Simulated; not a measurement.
Mg₂Mn₃CrS₈: field-gradient calculation (part 1 of 2)

System: Mg₂Mn₃CrS₈ (R-3m, 14 atoms in the cell).
Method: DFT, PBE, plane waves, PAW, spin-polarised.

The structure derives from a Materials Project entry. Figures and captions count atoms from 1; the log counts them from 0 in places.

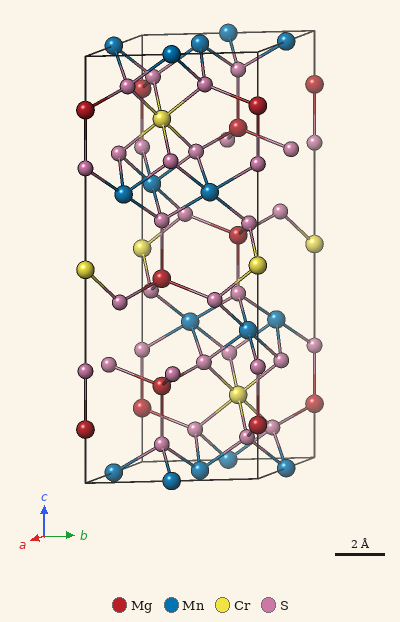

**Figure 1.** The structure as given in the input (ball-and-stick view of the cell 3 times as large as that of the calculation, set on its symmetry axes, seen slightly off an axis).

Input
```yaml
crystal:
  lattice:
    - [3.6398486717, 2.1014676104, 5.941567354]
    - [-3.6398486717, 2.1014676104, 5.941567354]
    - [0.0, -4.2029352208, 5.941567354]
  atoms:
    - { symbol: Mg, position: [0.874224, 0.874224, 0.874224] }
    - { symbol: Mg, position: [0.125776, 0.125776, 0.125776] }
    - { symbol: Mn, position: [0.5, 0.0, 0.5], spin: 5.0 }
    - { symbol: Mn, position: [0.0, 0.5, 0.5], spin: 5.0 }
    - { symbol: Mn, position: [0.5, 0.5, 0.0], spin: 5.0 }
    - { symbol: Cr, position: [0.5, 0.5, 0.5] }
    - { symbol: S, position: [0.734874, 0.286399, 0.734874] }
    - { symbol: S, position: [0.713601, 0.265126, 0.265126] }
    - { symbol: S, position: [0.26236633, 0.26236633, 0.26236633] }
    - { symbol: S, position: [0.265126, 0.265126, 0.713601] }
    - { symbol: S, position: [0.73763367, 0.73763367, 0.73763367] }
    - { symbol: S, position: [0.734874, 0.734874, 0.286399] }
    - { symbol: S, position: [0.265126, 0.713601, 0.265126] }
    - { symbol: S, position: [0.286399, 0.734874, 0.734874] }
magnetization:
  spin_polarized: true
kpoints:
  mp_grid: { grid: [6, 6, 6] }
scf:
  occupations: { method: fermi_dirac, width: 0.05 }
  mixing: { algorithm: broyden, beta: 0.9, ndim: 2 }
hamiltonian:
  xc: pbe
  pseudopotentials: { kind: paw }
output:
  forces: true
  stress: true
  populations: true
  efg:
    quadrupole_moments_barn: { Mg: 0.1994, Mn: 0.33, Cr: -0.15, S: -0.0694 }
    contact_densities: true
```

Machine: 1 thread of Arm Neoverse V1, 24 GiB of memory available, shared host.

Launched with:
```bash
dft run input.yaml --threads 1 --pin off --max-ram 3072MiB --backend cpu --events-out ev --progress --plain --runs-dir out
```

The program's output
```
Engine: dft, aarch64-unknown-linux-gnu
Pseudopotentials: kind: paw
Pseudopotential: Mg, paw, valence charge 10, recommended cutoff 420 eV (normal), Mg.paw
Pseudopotential: Mn, paw, valence charge 15, recommended cutoff 420 eV (normal), Mn.paw
Pseudopotential: Cr, paw, valence charge 14, recommended cutoff 420 eV (normal), Cr.paw
Pseudopotential: S, paw, valence charge 6, recommended cutoff 420 eV (normal), S.paw
Functional definition: PBE
  parameter kappa = 0.804
  parameter beta = 0.06672455060314922
  exchange = pbe_x(kappa = kappa, mu = beta*pi^2/3)
  correlation = pbe_c(beta = beta)
Crystal: 14 atoms, lattice volume = 272.683 Å³
Basis set: ecut = 420 eV, 5209 PW (Γ), exchange–correlation on 100×100×100 points (8 copies of the dense FFT grid, shifted against one another)
Bands: 86, of which v1, the nominal top of the filled ones, is band 64 counted from 1 (63 counted from 0)
Symmetry: 12 space group operations
Space group: R-3m (ITA 166), of the structure as read, at distance tolerance 6.5e-5 Å
Magnetic group: BNS 166.97 (UNI 1327), of the structure as read, at distance tolerance 6.5e-5 Å
k-points: 32 of 216
Non-local potential: Mg, projectors of the file, l = 0: 3, l = 1: 2, l = 2: 1
Non-local potential: Mn, projectors of the file, l = 0: 3, l = 1: 2, l = 2: 3, l = 3: 1
Non-local potential: Cr, projectors of the file, l = 0: 3, l = 1: 2, l = 2: 3, l = 3: 1
Non-local potential: S, projectors of the file, l = 0: 2, l = 1: 2, l = 2: 2
PAW form: soft (Blöchl's): semilocal exchange-correlation on the pseudo side does not see the compensation charge
PAW one-centre angular grid: Mg, 110 points (default); XC on 64 Gauss nodes
PAW one-centre angular grid: Mn, 590 points (default); XC on 64 Gauss nodes
PAW one-centre angular grid: Cr, 590 points (default); XC on 64 Gauss nodes
PAW one-centre angular grid: S, 110 points (default); XC on 64 Gauss nodes
Initial density: superposition of atomic densities (chi_scale 0.1, normalization cell, long waves kept (reshape's long-wave potential 0.02 eV rms))
Starting moments: Σ|m| = 15 μB on 3 of 14 sites
Initial wavefunctions: pseudopotential atomic-orbital guess
Functional: x = pbe(κ = 0.804, μ = 0.2195149727645171), c = pbe(β = 0.06672455060314922)
SCF iter   1: F=—  HF=-26148.855835 eV  |F-HF|=—  |Δ(HF+E_count)|=         —  Δρ=5.77e-2 (↑5.66e-2 ↓5.77e-2)  dr2=5.04e0  dr2_m=6.95e0  M=9.000 μB ∫|m|=15.531 μB  β_m=1.00  ethr=3.10e-3  ⟨swp⟩=5.9  Hψ=19982  notcnv=0  defer=114
Mixer restart at iter 1: flushing history
preconditioner: auto → Kerker (q_TF=auto, 2.402 Å⁻¹)  [metal: Δε(μ)=0.003 eV  Ē_g=8.345 eV  σ=0.050 eV  W_gap=0.02  n_scr=58 (ndim 2)  ℏωp=20.0 eV  f_vac=0.000  D(μ)=6.56/eV (n_scr^D=50)]
spin=Collinear: Kerker preconditioning applied to the charge; magnetization (m = ρ↑ − ρ↓) channel mixes plain (no charge-response kernel on spin).
SCF iter   2: F=—  HF=-26149.799583 eV  |F-HF|=—  |Δ(HF+E_count)|=   9.44e-1  Δρ=1.59e-2 (↑1.59e-2 ↓1.50e-2)  dr2=1.15e0  dr2_m=4.00e-1  M=8.999 μB ∫|m|=15.490 μB  β_m=1.00  ethr=3.10e-3  ⟨swp⟩=3.0  Hψ=12143  notcnv=0  defer=467  κ⁻¹=1.0e0(r=1)
SCF iter   3: F=—  HF=-26149.764252 eV  |F-HF|=—  |Δ(HF+E_count)|=   3.53e-2  Δρ=1.23e-2 (↑1.23e-2 ↓8.94e-3)  dr2=1.47e0  dr2_m=4.73e-2  M=9.000 μB ∫|m|=15.482 μB  β_m=1.00  ethr=9.09e-4  ⟨swp⟩=3.0  Hψ=11318  notcnv=0  defer=589  κ⁻¹=2.6e-1(r=2)
SCF iter   4: F=—  HF=-26149.556456 eV  |F-HF|=—  |Δ(HF+E_count)|=   2.08e-1  Δρ=4.00e-3 (↑2.41e-3 ↓4.00e-3)  dr2=3.96e-1  dr2_m=4.10e-3  M=8.999 μB ∫|m|=15.395 μB  β_m=1.00  ethr=9.09e-4  ⟨swp⟩=3.3  Hψ=10014  notcnv=0  defer=584  κ⁻¹=6.7e-2(r=2)
SCF iter   5: F=—  HF=-26149.434141 eV  |F-HF|=—  |Δ(HF+E_count)|=   1.22e-1  Δρ=1.84e-3 (↑1.24e-3 ↓1.84e-3)  dr2=2.28e-2  dr2_m=2.22e-3  M=8.998 μB ∫|m|=15.331 μB  β_m=1.00  ethr=3.12e-4  ⟨swp⟩=3.0  Hψ=9246  notcnv=0  defer=626  κ⁻¹=1.8e-1(r=2)
SCF iter   6: F=—  HF=-26149.475076 eV  |F-HF|=—  |Δ(HF+E_count)|=   4.09e-2  Δρ=1.64e-3 (↑1.64e-3 ↓1.64e-3)  dr2=2.96e-2  dr2_m=3.97e-4  M=8.998 μB ∫|m|=15.334 μB  β_m=1.00  ethr=1.80e-5  ⟨swp⟩=2.0  Hψ=10369  notcnv=0  defer=630  κ⁻¹=5.8e-2(r=2)
SCF iter   7: F=—  HF=-26149.488126 eV  |F-HF|=—  |Δ(HF+E_count)|=   1.31e-2  Δρ=9.37e-4 (↑8.08e-4 ↓9.37e-4)  dr2=5.40e-3  dr2_m=1.24e-3  M=8.999 μB ∫|m|=15.370 μB  β_m=1.00  ethr=1.80e-5  ⟨swp⟩=2.0  Hψ=9993  notcnv=0  defer=631  κ⁻¹=1.0e-1(r=2)
SCF iter   8: F=—  HF=-26149.495784 eV  |F-HF|=—  |Δ(HF+E_count)|=   7.66e-3  Δρ=4.12e-4 (↑4.12e-4 ↓3.95e-4)  dr2=3.47e-3  dr2_m=2.25e-5  M=8.999 μB ∫|m|=15.383 μB  β_m=1.00  ethr=4.25e-6  ⟨swp⟩=2.0  Hψ=9244  notcnv=0  defer=631  κ⁻¹=9.9e-2(r=2)
SCF iter   9: F=—  HF=-26149.495432 eV  |F-HF|=—  |Δ(HF+E_count)|=   3.52e-4  Δρ=2.58e-4 (↑2.07e-4 ↓2.58e-4)  dr2=6.14e-4  dr2_m=7.17e-6  M=8.999 μB ∫|m|=15.400 μB  β_m=1.00  ethr=2.73e-6  ⟨swp⟩=2.0  Hψ=9909  notcnv=0  defer=631  κ⁻¹=6.9e-1(r=2)
SCF iter  10: F=—  HF=-26149.496006 eV  |F-HF|=—  |Δ(HF+E_count)|=   5.74e-4  Δρ=1.20e-4 (↑7.72e-5 ↓1.20e-4)  dr2=1.64e-4  dr2_m=8.80e-6  M=8.999 μB ∫|m|=15.398 μB  β_m=1.00  ethr=4.84e-7  ⟨swp⟩=2.0  Hψ=9444  notcnv=0  defer=626  κ⁻¹=5.1e-2(r=2)
SCF iter  11: F=—  HF=-26149.496221 eV  |F-HF|=—  |Δ(HF+E_count)|=   2.15e-4  Δρ=1.33e-4 (↑6.71e-5 ↓1.33e-4)  dr2=1.49e-4  dr2_m=3.63e-6  M=8.999 μB ∫|m|=15.394 μB  β_m=1.00  ethr=1.29e-7  ⟨swp⟩=2.0  Hψ=8427  notcnv=0  defer=626  κ⁻¹=5.1e-1(r=2)
SCF iter  12: F=—  HF=-26149.496262 eV  |F-HF|=—  |Δ(HF+E_count)|=   4.13e-5  Δρ=4.50e-5 (↑4.01e-5 ↓4.50e-5)  dr2=5.74e-5  dr2_m=8.88e-8  M=8.999 μB ∫|m|=15.394 μB  β_m=1.00  ethr=1.17e-7  ⟨swp⟩=2.0  Hψ=9157  notcnv=0  defer=626  κ⁻¹=2.4e-1(r=2)
SCF iter  13: F=—  HF=-26149.496268 eV  |F-HF|=—  |Δ(HF+E_count)|=   6.25e-6  Δρ=2.89e-5 (↑1.62e-5 ↓2.89e-5)  dr2=1.48e-5  dr2_m=2.12e-7  M=8.999 μB ∫|m|=15.393 μB  β_m=1.00  ethr=4.52e-8  ⟨swp⟩=2.0  Hψ=7371  notcnv=0  defer=626  κ⁻¹=1.8e-1(r=2)
SCF iter  14: F=—  HF=-26149.496267 eV  |F-HF|=—  |Δ(HF+E_count)|=   1.63e-6  Δρ=3.30e-5 (↑1.63e-5 ↓3.30e-5)  dr2=6.68e-6  dr2_m=3.33e-7  M=8.999 μB ∫|m|=15.394 μB  β_m=1.00  ethr=1.16e-8  ⟨swp⟩=2.0  Hψ=9293  notcnv=0  defer=626  κ⁻¹=5.7e-2(r=2)
SCF iter  15: F=—  HF=-26156.046176 eV  |F-HF|=—  |Δ(HF+E_count)|=         —  Δρ=1.08e-1 (↑1.02e-1 ↓1.08e-1)  dr2=1.09e-1  dr2_m=2.75e1  M=14.921 μB ∫|m|=15.244 μB  β_m=1.00  ethr=5.26e-9  ⟨swp⟩=2.0  Hψ=9020  notcnv=0  defer=626
Mixer restart at iter 15: flushing history
SCF iter  16: F=—  HF=-26149.629039 eV  |F-HF|=—  |Δ(HF+E_count)|=    6.42e0  Δρ=1.63e-2 (↑1.63e-2 ↓6.09e-3)  dr2=2.25e-1  dr2_m=2.99e-1  M=14.987 μB ∫|m|=15.562 μB  β_m=1.00  ethr=3.94e-5  ⟨swp⟩=3.9  Hψ=13723  notcnv=0  defer=626
SCF iter  17: F=—  HF=-26149.562505 eV  |F-HF|=—  |Δ(HF+E_count)|=   6.65e-2  Δρ=6.13e-3 (↑6.13e-3 ↓1.61e-3)  dr2=7.60e-2  dr2_m=1.89e-2  M=14.986 μB ∫|m|=15.585 μB  β_m=1.00  ethr=3.94e-5  ⟨swp⟩=4.0  Hψ=14001  notcnv=0  defer=452  κ⁻¹=1.0e0(r=1)
SCF iter  18: F=—  HF=-26149.525882 eV  |F-HF|=—  |Δ(HF+E_count)|=   3.66e-2  Δρ=1.86e-3 (↑1.86e-3 ↓3.81e-4)  dr2=6.21e-3  dr2_m=2.45e-3  M=14.987 μB ∫|m|=15.629 μB  β_m=1.00  ethr=3.94e-5  ⟨swp⟩=3.0  Hψ=11189  notcnv=0  defer=452  κ⁻¹=1.0e-2(r=2)
SCF iter  19: F=—  HF=-26149.522218 eV  |F-HF|=—  |Δ(HF+E_count)|=   3.66e-3  Δρ=1.47e-4 (↑1.47e-4 ↓1.36e-4)  dr2=2.55e-4  dr2_m=1.50e-5  M=14.987 μB ∫|m|=15.636 μB  β_m=1.00  ethr=4.89e-6  ⟨swp⟩=2.0  Hψ=10330  notcnv=0  defer=452  κ⁻¹=2.1e-3(r=2)
SCF iter  20: F=—  HF=-26149.522331 eV  |F-HF|=—  |Δ(HF+E_count)|=   1.13e-4  Δρ=1.29e-4 (↑1.29e-4 ↓6.74e-5)  dr2=2.03e-4  dr2_m=3.56e-6  M=14.987 μB ∫|m|=15.639 μB  β_m=1.00  ethr=2.01e-7  ⟨swp⟩=2.1  Hψ=8330  notcnv=0  defer=452  κ⁻¹=8.2e-3(r=2)
SCF iter  21: F=—  HF=-26149.522320 eV  |F-HF|=—  |Δ(HF+E_count)|=   1.11e-5  Δρ=9.33e-5 (↑9.33e-5 ↓4.05e-5)  dr2=7.66e-5  dr2_m=4.28e-6  M=14.987 μB ∫|m|=15.640 μB  β_m=1.00  ethr=1.60e-7  ⟨swp⟩=2.1  Hψ=8560  notcnv=0  defer=452  κ⁻¹=2.5e-1(r=2)
SCF iter  22: F=—  HF=-26149.522265 eV  |F-HF|=—  |Δ(HF+E_count)|=   5.49e-5  Δρ=6.62e-5 (↑6.62e-5 ↓3.98e-5)  dr2=2.17e-5  dr2_m=1.65e-6  M=14.987 μB ∫|m|=15.642 μB  β_m=1.00  ethr=6.03e-8  ⟨swp⟩=2.0  Hψ=9255  notcnv=0  defer=452  κ⁻¹=5.1e-1(r=2)
SCF iter  23: F=—  HF=-26149.522298 eV  |F-HF|=—  |Δ(HF+E_count)|=   3.30e-5  Δρ=1.50e-5 (↑1.49e-5 ↓1.50e-5)  dr2=3.19e-6  dr2_m=3.30e-8  M=14.987 μB ∫|m|=15.641 μB  β_m=1.00  ethr=1.71e-8  ⟨swp⟩=2.0  Hψ=9260  notcnv=0  defer=452  κ⁻¹=2.2e-2(r=2)
SCF iter  24: F=—  HF=-26149.522303 eV  |F-HF|=—  |Δ(HF+E_count)|=   5.56e-6  Δρ=2.07e-5 (↑2.07e-5 ↓6.48e-6)  dr2=2.11e-6  dr2_m=1.76e-7  M=14.987 μB ∫|m|=15.641 μB  β_m=1.00  ethr=2.51e-9  ⟨swp⟩=2.0  Hψ=9289  notcnv=0  defer=452  κ⁻¹=2.0e-1(r=2)
SCF iter  25: F=—  HF=-26149.522303 eV  |F-HF|=—  |Δ(HF+E_count)|=   2.40e-8  Δρ=3.64e-6 (↑3.62e-6 ↓3.64e-6)  dr2=3.29e-7  dr2_m=4.77e-9  M=14.987 μB ∫|m|=15.641 μB  β_m=1.00  ethr=1.66e-9  ⟨swp⟩=2.0  Hψ=9135  notcnv=0  defer=452  κ⁻¹=3.2e-1(r=2)
SCF iter  26: F=—  HF=-26149.522303 eV  |F-HF|=—  |Δ(HF+E_count)|=   1.42e-9  Δρ=3.41e-6 (↑3.41e-6 ↓2.34e-6)  dr2=1.82e-7  dr2_m=1.56e-9  M=14.987 μB ∫|m|=15.641 μB  β_m=1.00  ethr=2.59e-10  ⟨swp⟩=2.0  Hψ=9228  notcnv=0  defer=452  κ⁻¹=1.1e-1(r=2)
SCF iter  27: F=—  HF=-26149.522304 eV  |F-HF|=—  |Δ(HF+E_count)|=   5.68e-8  Δρ=2.44e-6 (↑2.44e-6 ↓1.41e-6)  dr2=7.44e-8  dr2_m=2.57e-9  M=14.987 μB ∫|m|=15.641 μB  β_m=1.00  ethr=1.43e-10  ⟨swp⟩=2.0  Hψ=8541  notcnv=0  defer=452  κ⁻¹=2.2e-1(r=2)
SCF iter  28: F=-26149.522304 eV  HF=-26149.522304 eV  |F-HF|=6.06e-8  |Δ(HF+E_count)|=   1.80e-8  Δρ=2.72e-6 (↑2.72e-6 ↓1.22e-6)  dr2=7.51e-8  dr2_m=2.70e-9  M=14.987 μB ∫|m|=15.641 μB  ethr=5.86e-11  ⟨swp⟩=10.3  Hψ=24022  notcnv=0
SCF 1 converged in 28 iterations: F = -26149.522304 eV  dr2 = 7.51e-8
  greatest PAW one-centre occupation: 1.002 electrons in one spin orbital (limit 2), on the Mn atom at site 4 (counted from 0), in its partial waves of l = 1
WARN: an SCF from ferrimagnetic starting moments (0.00, 0.00, -5.00, 5.00, 5.00, 2.86, 0.00, 0.00, 0.00, 0.00, 0.00, 0.00, 0.00, 0.00 Bohr magnetons, atom by atom) was not made, by what the run has read of turns of its moments that order reads lower: the deck asks for what bars it, or types moments that do (magnetization.spin_polarized, in the input reference, names some of the keys), or the run goes by scf.lower_state_search: light, the default, which as a rule tries one only behind a close that has lost an order of both signs, or on which an open d or half-filled 4f shell of a PAW file has lost a moment that was set nearer to Hund's than to what is left; or, under a Hubbard U, one that names an f shell that the input leaves bare beside given moments, or a larger moment for a shell of low spin that is given one. standard, with a start from the atoms, tries one behind each close (in a relaxation, ahead of its steps or at their end). To set out from that order, type those moments (crystal.atoms[].spin; where shells were raised to Hund's moment, beside crystal.symmetry.detect: false) under scf.lower_state_search: light. The bands of the close that named these starting moments, or of the one ahead of a search that led to it (under cold or Methfessel-Paxton smearing those of the Gaussian ahead of it) read a cost of -32.78 meV for the turn to them, carried on from a small turn (-32.78 by the pairs of d shells alone)
this state was not tested for a lower state beside it, because the mixer in use, unlike msr1, does not test its closes by its own steps (another_mixer; see scf.mixing.algorithm and scf.lower_state_search)
SCF converged after 28 iterations
Magnetization: 14.9871 μB (70.9935 up, 56.0065 down)
Absolute magnetization: 15.6422 μB (∫|ρ↑−ρ↓|, with the PAW one-centre terms)
Spin contamination: 0.4108 ħ² per cell (⟨S²⟩ above its minimum at these occupations)
Per-site moments (μB) at R_I (Å): [(0.024019208805123614, 1.0043062989301073), (0.02401920880512372, 1.0043062989301073), (3.6574581539279016, 1.0117864306703737), (3.6574581539279065, 1.0117864306703737), (3.6574581539279, 1.0117864306703737), (2.6757641183502567, 0.9993330853673831), (-0.023870041676855695, 0.9993330853673834), (-0.02387004167685622, 0.9993330853673831), (-0.020525310457266115, 1.0043062989301073), (-0.023870041676856232, 0.9993330853673831), (-0.020525310457265966, 1.0043062989301073), (-0.023870041676856295, 0.9993330853673831), (-0.023870041676856014, 0.9993330853673831), (-0.02387004167685591, 0.9993330853673834)]
Free energy (F): -26149.522304 eV
Harris-Foulkes:  -26149.522304 eV  (|F-HF|=6.06e-8)
Internal energy: -26149.470782 eV  (E = F + TS)
E sigma→0 (E₀):  -26149.496543 eV
Entropy (-TS):   -0.051522 eV (-3.680 meV/atom)
Fermi energy:    7.616767 eV
```

The run behind this (14 atoms in its input) took 6.3 min (wall time) on one thread of Arm Neoverse V1. The machine was shared, so the time is rough. The program was a development build.
